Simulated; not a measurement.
# TaRu: a line through an energy map

Aim: follow the energy of TaRu (Pm-3m, No. 221; 2 atoms in the cell) along one coordinate, c/a of the conventional cell, with the other held at volume per atom = 15.48 Å³.

Computed with an electronic-structure code (DFT PBEsol, scalar-relativistic, plane waves, PAW, unless a step's input says otherwise).

24 further runs of the same task are left out: 24 set aside as unsound or not needed.

### 1 The starting structure

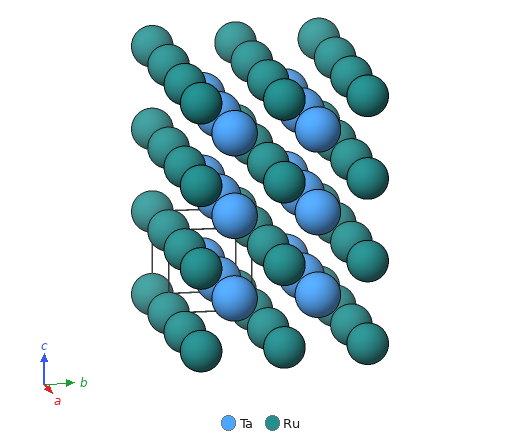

Start, viewed slightly off an axis; tantalum blue, ruthenium teal. 3×2×3 cells are drawn. Atoms on the faces are drawn again on the opposite ones.

As a file:

```cif
data_structure
_symmetry_space_group_name_H-M 'Pm-3m'
_symmetry_Int_Tables_number 221
_cell_length_a 3.1398
_cell_length_b 3.1398
_cell_length_c 3.1398
_cell_angle_alpha 90.000
_cell_angle_beta 90.000
_cell_angle_gamma 90.000
_cell_volume 30.95
loop_
_atom_site_label
_atom_site_type_symbol
_atom_site_symmetry_multiplicity
_atom_site_Wyckoff_symbol
_atom_site_fract_x
_atom_site_fract_y
_atom_site_fract_z
_atom_site_occupancy
Ta1 Ta 1 b 0.50000 0.50000 0.50000 1
Ru1 Ru 1 a 0.00000 0.00000 0.00000 1
```

This cell was relaxed beforehand with the same method: volume 15.48 Å³/atom, gap on the mesh none (metal).

### 2 The scan

The energy is mapped over volume and the cell's shape.

The axes are (1) volume per atom: 7 values from 13.00 to 17.95 Å³; (2) c/a of the conventional cell: 9 values from 0.870 to 1.518.

Nothing else is relaxed (symmetry fixes all fractional coordinates). Energies count from the relaxed crystal. Points are written as (first, second).

### 3 Point (15.48 Å³, 0.870)

The input, input.yaml:

```yaml
crystal:
  lattice:
    - [3.288742714, 0.0, 0.0]
    - [0.0, 3.288742714, 0.0]
    - [0.0, 0.0, 2.8618639097]
  atoms:
    - { symbol: Ta, position: [0.5, 0.5, 0.5] }
    - { symbol: Ru, position: [0.0, 0.0, 0.0] }
basis:
  ecutwfc: 420
kpoints:
  mp_grid: { grid: [16, 16, 16] }
hamiltonian:
  xc: pbesol
  pseudopotentials: { kind: paw }
scf:
  occupations: { method: gaussian, width: 0.15 }
output:
  forces: true
  stress: true
  eigenvalues: true
  write_density: true
  write_potential: true
  elf: true
  volumetric_format: npy
```

Launch:

```console
$ dft run input.yaml --threads 1 --pin off --max-ram 2048MiB --backend cpu --events-out ev --progress --plain --runs-dir out
```

The log of the run, shortened:

```text
Warning: RAYON_NUM_THREADS=1 ignored (pool sized by the plan → 1); use --threads N
[...]
Pseudopotentials: kind: paw
Pseudopotential: Ta, paw, valence charge 13, recommended cutoff 420 eV (normal), Ta.paw
Pseudopotential: Ru, paw, valence charge 16, recommended cutoff 420 eV (normal), Ru.paw
Functional definition: PBEsol
[...]
Crystal: 2 atoms, lattice volume = 30.953 Å³
Basis set: ecut = 420 eV, 593 PW (Γ), exchange–correlation on 48×48×40 points (8 copies of the dense FFT grid, shifted against one another)
Bands: 19, of which v1, the nominal top of the filled ones, is band 15 counted from 1 (14 counted from 0)
Symmetry: 16 space group operations
Space group: P4/mmm (ITA 123), of the structure as read, at distance tolerance 3.1e-5 Å
k-points: 405 of 4096
[...]
SCF iter   1: F=—  HF=-15623.465233 eV  |F-HF|=—  |Δ(HF+E_count)|=         —  Δρ=1.36e-2  dr2=6.74e-2  ethr=1.77e-3  ⟨swp⟩=5.0  Hψ=32162  notcnv=0
[...]
SCF iter   6: F=-15623.457808 eV  HF=-15623.457808 eV  |F-HF|=5.18e-9  |Δ(HF+E_count)|=   1.11e-8  Δρ=5.07e-6  dr2=7.17e-9  ethr=2.53e-10  ⟨swp⟩=6.2  Hψ=47121  notcnv=0
[...]
SCF converged after 6 iterations
Free energy (F): -15623.457808 eV
[...]
E sigma→0 (E₀):  -15623.444804 eV
Entropy (-TS):   -0.026007 eV (-13.004 meV/atom)
Fermi energy:    21.682892 eV
[...]
--- Forces (eV/Å), atoms counted from 1 ---
  atom   1  Ta    -0.00000000     0.00000000     0.00000000
  atom   2  Ru     0.00000000     0.00000000     0.00000000
[...]
--- Stress (GPa, compression-positive) ---
       -4.985496       0.000000       0.000000
        0.000000      -4.985496       0.000000
        0.000000       0.000000      13.056434
  P = ⅓ Tr σ = 1.0285 GPa (10.285 kbar)
--- Band table (eV; the first three rows and the last of 405) ---
  k-point 0: bands = ["-51.0516", "-46.4661", "-21.1303", "-21.1303", "-20.8672", "-12.9038", "-12.9038", "-12.5716", "13.0058", "15.7135", "16.0597", "18.7358", "20.2526", "20.2526", "21.8315", "23.9254", "26.3890", "26.3890", "26.4549"]
[...]
```

It took 25 s on 1 thread of Arm Neoverse N1, shared host; peak memory 0.45 GiB.

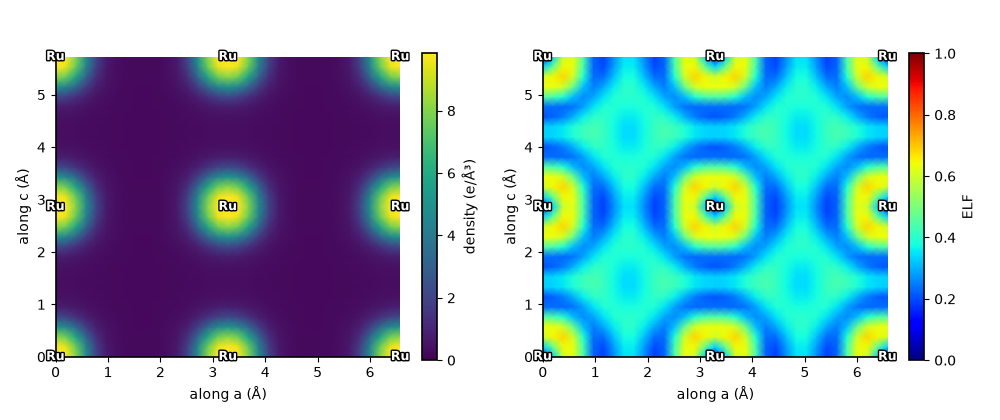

Density (left) and ELF (right) in a lattice plane of the grid's cell (edges 3.29 and 2.86 Å, at 0.000 of the third edge), which holds Ru. Only atoms in the plane are labelled. Both are smooth fields of the valence electrons: close to the nuclei they are not physical.

Energy on the map's scale: 38 meV/atom.

### 4 Point (15.48 Å³, 0.933)

input.yaml: that of step 3 with these lines changed.

```diff
@@ -2,5 +2,5 @@
   lattice:
-    - [3.288742714, 0.0, 0.0]
-    - [0.0, 3.288742714, 0.0]
-    - [0.0, 0.0, 2.8618639097]
+    - [3.2134638066, 0.0, 0.0]
+    - [0.0, 3.2134638066, 0.0]
+    - [0.0, 0.0, 2.9975190388]
   atoms:
@@ -21,5 +21 @@
   eigenvalues: true
-  write_density: true
-  write_potential: true
-  elf: true
-  volumetric_format: npy
```

Launch:

```console
$ dft run input.yaml --threads 1 --pin off --max-ram 2048MiB --backend cpu --events-out ev --progress --plain --runs-dir out
```

The log of the run, shortened:

```text
Warning: RAYON_NUM_THREADS=1 ignored (pool sized by the plan → 1); use --threads N
[...]
[... 4 set-up lines as earlier in the session ...]
[...]
Crystal: 2 atoms, lattice volume = 30.953 Å³
Basis set: ecut = 420 eV, 603 PW (Γ), exchange–correlation on 48×48×48 points (8 copies of the dense FFT grid, shifted against one another)
Bands: 19, of which v1, the nominal top of the filled ones, is band 15 counted from 1 (14 counted from 0)
[... 2 set-up lines as earlier in the session ...]
k-points: 405 of 4096
[...]
SCF iter   1: F=—  HF=-15623.554003 eV  |F-HF|=—  |Δ(HF+E_count)|=         —  Δρ=1.27e-2  dr2=6.53e-2  ethr=1.77e-3  ⟨swp⟩=5.0  Hψ=32036  notcnv=0
[...]
SCF converged after 6 iterations
Free energy (F): -15623.546610 eV
[...]
E sigma→0 (E₀):  -15623.532399 eV
Entropy (-TS):   -0.028422 eV (-14.211 meV/atom)
Fermi energy:    21.927812 eV
[...]
--- Forces (eV/Å), atoms counted from 1 ---
  atom   1  Ta     0.00000000     0.00000000     0.00000000
  atom   2  Ru    -0.00000000     0.00000000     0.00000000
[...]
--- Stress (GPa, compression-positive) ---
       -0.557166       0.000000       0.000000
        0.000000      -0.557166       0.000000
        0.000000       0.000000       1.860981
  P = ⅓ Tr σ = 0.2489 GPa (2.489 kbar)
--- Band table (eV; the first three rows and the last of 405) ---
  k-point 0: bands = ["-51.0932", "-46.4694", "-21.1264", "-21.1264", "-21.0349", "-12.8621", "-12.8621", "-12.7284", "13.0034", "15.7879", "15.9515", "19.1453", "19.8574", "19.8574", "22.5015", "23.5528", "26.3006", "26.3006", "26.3736"]
[...]
```

Run time: 25 s. Hardware: 1 thread of Arm Neoverse N1, shared host; peak memory 0.47 GiB.

On the map this point reads −6 meV/atom.

### 5 Point (15.48 Å³, 1.149)

input.yaml: that of step 4 with these lines changed.

```diff
@@ -2,5 +2,5 @@
   lattice:
-    - [3.2134638066, 0.0, 0.0]
-    - [0.0, 3.2134638066, 0.0]
-    - [0.0, 0.0, 2.9975190388]
+    - [2.9975818661, 0.0, 0.0]
+    - [0.0, 2.9975818661, 0.0]
+    - [0.0, 0.0, 3.4448210805]
   atoms:
```

Launch:

```console
$ dft run input.yaml --threads 1 --pin off --max-ram 2048MiB --backend cpu --events-out ev --progress --plain --runs-dir out
```

The log of the run, shortened:

```text
[...]
SCF converged after 6 iterations
Free energy (F): -15623.590400 eV
[...]
E sigma→0 (E₀):  -15623.579014 eV
Entropy (-TS):   -0.022774 eV (-11.387 meV/atom)
Fermi energy:    21.662550 eV
[...]
--- Forces (eV/Å), atoms counted from 1 ---
  atom   1  Ta     0.00000000    -0.00000000     0.00000000
  atom   2  Ru     0.00000000     0.00000000     0.00000000
[...]
--- Stress (GPa, compression-positive) ---
        1.777082       0.000000       0.000000
        0.000000       1.777082       0.000000
        0.000000       0.000000      -2.596340
  P = ⅓ Tr σ = 0.3193 GPa (3.193 kbar)
--- Band table (eV; the first three rows and the last of 405) ---
  k-point 0: bands = ["-51.0823", "-46.5096", "-21.1406", "-21.0379", "-21.0379", "-12.9604", "-12.7764", "-12.7764", "12.9977", "15.7326", "16.0503", "19.3545", "19.3545", "20.4973", "21.9541", "23.6947", "26.2674", "26.4035", "26.4035"]
[...]
```

Run time: 19 s. Hardware: 1 thread of Arm Neoverse N1, shared host; peak memory 0.46 GiB.

On the map this point reads −28 meV/atom.

### 6 Grid point (15.48 Å³, 1.232)

input.yaml: that of step 5 with these lines changed.

```diff
@@ -2,5 +2,5 @@
   lattice:
-    - [2.9975818661, 0.0, 0.0]
-    - [0.0, 2.9975818661, 0.0]
-    - [0.0, 0.0, 3.4448210805]
+    - [2.9288650118, 0.0, 0.0]
+    - [0.0, 2.9288650118, 0.0]
+    - [0.0, 0.0, 3.6083616946]
   atoms:
@@ -21 +21,5 @@
   eigenvalues: true
+  write_density: true
+  write_potential: true
+  elf: true
+  volumetric_format: npy
```

Launch:

```console
$ dft run input.yaml --threads 1 --pin off --max-ram 2048MiB --backend cpu --events-out ev --progress --plain --runs-dir out
```

The log of the run, shortened:

```text
[...]
SCF converged after 6 iterations
Free energy (F): -15623.497653 eV
[...]
E sigma→0 (E₀):  -15623.484440 eV
Entropy (-TS):   -0.026426 eV (-13.213 meV/atom)
Fermi energy:    21.369022 eV
[...]
--- Forces (eV/Å), atoms counted from 1 ---
  atom   1  Ta     0.00000000     0.00000000     0.00000000
  atom   2  Ru    -0.00000000    -0.00000000     0.00000000
[...]
--- Stress (GPa, compression-positive) ---
        5.636458       0.000000       0.000000
        0.000000       5.636458       0.000000
        0.000000       0.000000      -9.491134
  P = ⅓ Tr σ = 0.5939 GPa (5.939 kbar)
--- Band table (eV; the first three rows and the last of 405) ---
  k-point 0: bands = ["-51.0424", "-46.5250", "-21.1486", "-20.9482", "-20.9482", "-13.0017", "-12.7369", "-12.7369", "12.9864", "15.6944", "16.1820", "19.4030", "19.4030", "20.9885", "21.3705", "23.6408", "26.3589", "26.4669", "26.4669"]
[...]
```

Run time: 26 s. Hardware: 1 thread of Arm Neoverse N1, shared host; peak memory 0.45 GiB.

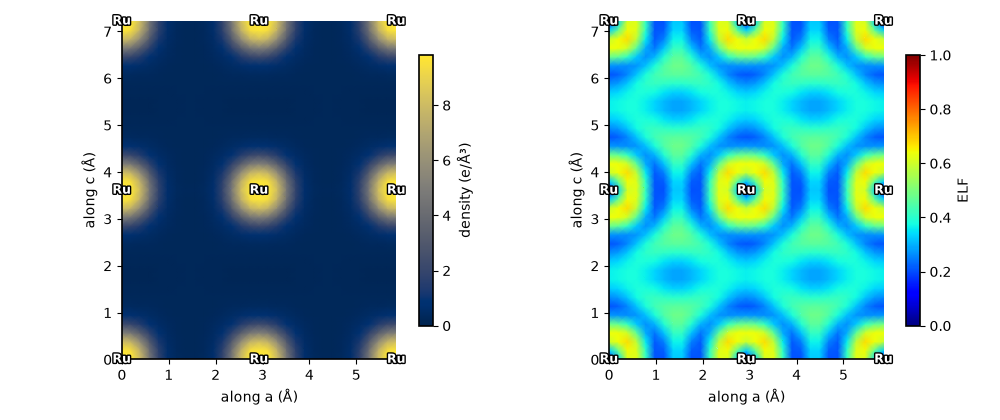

Density (left) and ELF (right) in a lattice plane of the grid's cell (edges 2.93 and 3.61 Å, at 0.000 of the third edge), which holds Ru. Only atoms in the plane are labelled. Both are smooth fields of the valence electrons: close to the nuclei they are not physical.

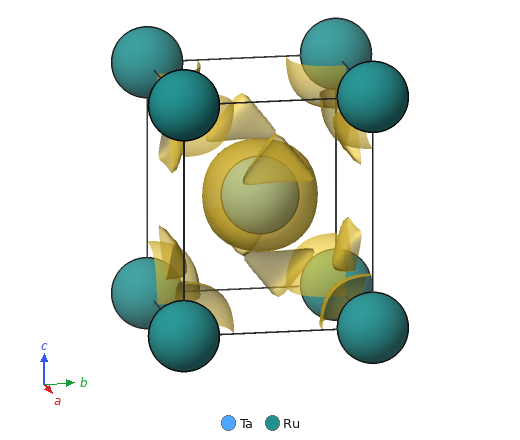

Surface of ELF = 0.42, drawn in one cell.

Maxima of ELF outside the ion cores: 0.48 between the atoms, 1.7 Å from Ru.

Energy on the map's scale: 18 meV/atom.

### 7 Point (15.48 Å³, 1.321)

input.yaml: that of step 6 with these lines changed.

```diff
@@ -2,5 +2,5 @@
   lattice:
-    - [2.9288650118, 0.0, 0.0]
-    - [0.0, 2.9288650118, 0.0]
-    - [0.0, 0.0, 3.6083616946]
+    - [2.8617709181, 0.0, 0.0]
+    - [0.0, 2.8617709181, 0.0]
+    - [0.0, 0.0, 3.7795408516]
   atoms:
```

Launch:

```console
$ dft run input.yaml --threads 1 --pin off --max-ram 2048MiB --backend cpu --events-out ev --progress --plain --runs-dir out
```

The log of the run, shortened:

```text
Warning: RAYON_NUM_THREADS=1 ignored (pool sized by the plan → 1); use --threads N
[...]
[... 4 set-up lines as earlier in the session ...]
[...]
Crystal: 2 atoms, lattice volume = 30.953 Å³
Basis set: ecut = 420 eV, 617 PW (Γ), exchange–correlation on 40×40×54 points (8 copies of the dense FFT grid, shifted against one another)
Bands: 19, of which v1, the nominal top of the filled ones, is band 15 counted from 1 (14 counted from 0)
[... 2 set-up lines as earlier in the session ...]
k-points: 405 of 4096
[...]
SCF iter   1: F=—  HF=-15623.362710 eV  |F-HF|=—  |Δ(HF+E_count)|=         —  Δρ=1.34e-2  dr2=7.40e-2  ethr=1.77e-3  ⟨swp⟩=5.0  Hψ=31932  notcnv=0
[...]
SCF iter   6: F=-15623.355877 eV  HF=-15623.355877 eV  |F-HF|=2.22e-8  |Δ(HF+E_count)|=   6.43e-7  Δρ=1.66e-5  dr2=4.52e-8  ethr=3.45e-10  ⟨swp⟩=7.3  Hψ=51803  notcnv=0
[...]
SCF converged after 6 iterations
Free energy (F): -15623.355877 eV
[...]
E sigma→0 (E₀):  -15623.342489 eV
Entropy (-TS):   -0.026776 eV (-13.388 meV/atom)
Fermi energy:    21.158806 eV
[...]
--- Forces (eV/Å), atoms counted from 1 ---
  atom   1  Ta     0.00000000     0.00000000     0.00000000
  atom   2  Ru     0.00000000     0.00000000     0.00000000
[...]
--- Stress (GPa, compression-positive) ---
        5.238418       0.000000       0.000000
        0.000000       5.238418       0.000000
        0.000000       0.000000      -9.819093
  P = ⅓ Tr σ = 0.2192 GPa (2.192 kbar)
--- Band table (eV; the first three rows and the last of 405) ---
  k-point 0: bands = ["-51.0764", "-46.4677", "-21.1744", "-20.9463", "-20.9463", "-12.9798", "-12.6117", "-12.6117", "12.9769", "15.6725", "16.2958", "19.5259", "19.5259", "20.7954", "21.3758", "23.3418", "25.6854", "26.5326", "26.5326"]
[...]
```

Wall time 27 s (1 thread of Arm Neoverse N1, shared host); peak memory 0.45 GiB.

Energy on the map's scale: 89 meV/atom.

### 8 The run at (15.48 Å³, 1.416)

input.yaml: that of step 7 with these lines changed.

```diff
@@ -2,5 +2,5 @@
   lattice:
-    - [2.8617709181, 0.0, 0.0]
-    - [0.0, 2.8617709181, 0.0]
-    - [0.0, 0.0, 3.7795408516]
+    - [2.7962046651, 0.0, 0.0]
+    - [0.0, 2.7962046651, 0.0]
+    - [0.0, 0.0, 3.9588665648]
   atoms:
@@ -21,5 +21 @@
   eigenvalues: true
-  write_density: true
-  write_potential: true
-  elf: true
-  volumetric_format: npy
```

Launch:

```console
$ dft run input.yaml --threads 1 --pin off --max-ram 2048MiB --backend cpu --events-out ev --progress --plain --runs-dir out
```

The log of the run, shortened:

```text
Warning: RAYON_NUM_THREADS=1 ignored (pool sized by the plan → 1); use --threads N
[...]
[... 4 set-up lines as earlier in the session ...]
[...]
Crystal: 2 atoms, lattice volume = 30.953 Å³
Basis set: ecut = 420 eV, 609 PW (Γ), exchange–correlation on 40×40×54 points (8 copies of the dense FFT grid, shifted against one another)
Bands: 19, of which v1, the nominal top of the filled ones, is band 15 counted from 1 (14 counted from 0)
[... 2 set-up lines as earlier in the session ...]
k-points: 405 of 4096
[...]
SCF iter   1: F=—  HF=-15623.233487 eV  |F-HF|=—  |Δ(HF+E_count)|=         —  Δρ=1.74e-2  dr2=1.50e-1  ethr=1.77e-3  ⟨swp⟩=5.0  Hψ=32170  notcnv=0
[...]
SCF converged after 7 iterations
Free energy (F): -15623.219233 eV
[...]
E sigma→0 (E₀):  -15623.207973 eV
Entropy (-TS):   -0.022520 eV (-11.260 meV/atom)
Fermi energy:    21.039210 eV
[...]
--- Forces (eV/Å), atoms counted from 1 ---
  atom   1  Ta     0.00000000    -0.00000000     0.00000000
  atom   2  Ru     0.00000000     0.00000000     0.00000000
[...]
--- Stress (GPa, compression-positive) ---
        5.386571       0.000000       0.000000
        0.000000       5.386571       0.000000
        0.000000       0.000000     -11.255795
  P = ⅓ Tr σ = -0.1609 GPa (-1.609 kbar)
--- Band table (eV; the first three rows and the last of 405) ---
  k-point 0: bands = ["-51.1439", "-46.3996", "-21.2176", "-20.9734", "-20.9734", "-12.9453", "-12.4591", "-12.4591", "12.9706", "15.6650", "16.3867", "19.7213", "19.7213", "20.2354", "21.7022", "22.8207", "24.7167", "26.5754", "26.5754"]
[...]
```

It took 24 s on 1 thread of Arm Neoverse N1, shared host; peak memory 0.47 GiB.

Energy on the map's scale: 157 meV/atom.

### 9 Grid point (15.48 Å³, 1.518)

input.yaml: that of step 8 with these lines changed.

```diff
@@ -2,5 +2,5 @@
   lattice:
-    - [2.7962046651, 0.0, 0.0]
-    - [0.0, 2.7962046651, 0.0]
-    - [0.0, 0.0, 3.9588665648]
+    - [2.7321693428, 0.0, 0.0]
+    - [0.0, 2.7321693428, 0.0]
+    - [0.0, 0.0, 4.1466134116]
   atoms:
@@ -21 +21,5 @@
   eigenvalues: true
+  write_density: true
+  write_potential: true
+  elf: true
+  volumetric_format: npy
```

Launch:

```console
$ dft run input.yaml --threads 1 --pin off --max-ram 2048MiB --backend cpu --events-out ev --progress --plain --runs-dir out
```

The log of the run, shortened:

```text
[...]
SCF converged after 7 iterations
Free energy (F): -15623.045494 eV
[...]
E sigma→0 (E₀):  -15623.033928 eV
Entropy (-TS):   -0.023133 eV (-11.566 meV/atom)
Fermi energy:    21.021303 eV
[...]
--- Forces (eV/Å), atoms counted from 1 ---
  atom   1  Ta     0.00000000     0.00000000     0.00000000
  atom   2  Ru     0.00000000     0.00000000     0.00000000
[...]
--- Stress (GPa, compression-positive) ---
        7.805152       0.000000       0.000000
        0.000000       7.805152       0.000000
        0.000000       0.000000     -15.119803
  P = ⅓ Tr σ = 0.1635 GPa (1.635 kbar)
--- Band table (eV; the first three rows and the last of 405) ---
  k-point 0: bands = ["-51.2075", "-46.3599", "-21.2614", "-20.9834", "-20.9834", "-12.9301", "-12.3172", "-12.3172", "12.9677", "15.6695", "16.4480", "19.6901", "19.9868", "19.9868", "22.0120", "22.1355", "23.8172", "26.5897", "26.5897"]
[...]
```

It took 27 s on 1 thread of Arm Neoverse N1, shared host; peak memory 0.45 GiB.

On the map this point reads 244 meV/atom.

### 10 The line in numbers

| c/a of the conventional cell | step | energy (meV/atom) | slope (meV/atom per unit) | pressure (GPa) |
| --- | --- | --- | --- | --- |
| 0.870 | 3 | 38 | −1335 | 1.03 |
| 0.933 | 4 | −6 | −167 | 0.25 |
| 1.000 | – | 0 | 0 | 0.04 |
| 1.072 | – | −23 | −363 | 0.00 |
| 1.149 | 5 | −28 | 245 | 0.32 |
| 1.232 | 6 | 18 | 791 | 0.59 |
| 1.321 | 7 | 89 | 734 | 0.22 |
| 1.416 | 8 | 157 | 757 | −0.16 |
| 1.518 | 9 | 244 | 973 | 0.16 |

Energies count from the relaxed crystal. Rows without a step come from runs not printed here or follow by symmetry. Slopes come from the forces (and the stress, where the cell changes), not from differences of energies.

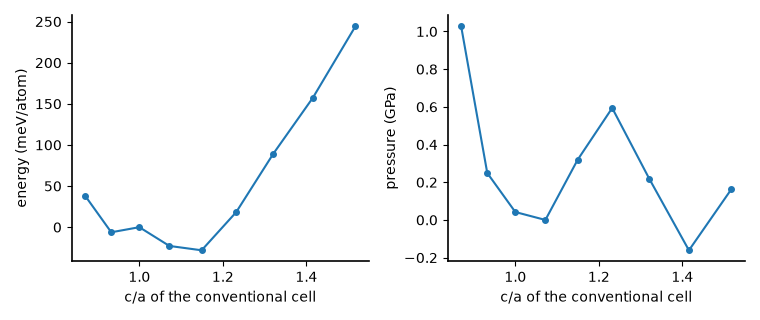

Energy and pressure along the line.

What this shows: Along the line the energy is lowest at 1.149, −28 meV/atom from the zero. The line crosses 2 dips; the next, at 0.933, lies 22 meV/atom higher. A fit to energies and slopes at the lowest point and its two neighbours puts the minimum at 1.1200, with a curvature of about 8100 meV/atom per (unit)². The highest point computed, at 1.518, lies 272 meV/atom above the lowest. This is one cut through a surface in two coordinates; it holds the lowest point sampled, which need not be a minimum. The runs treat Ta without spin-orbit coupling.
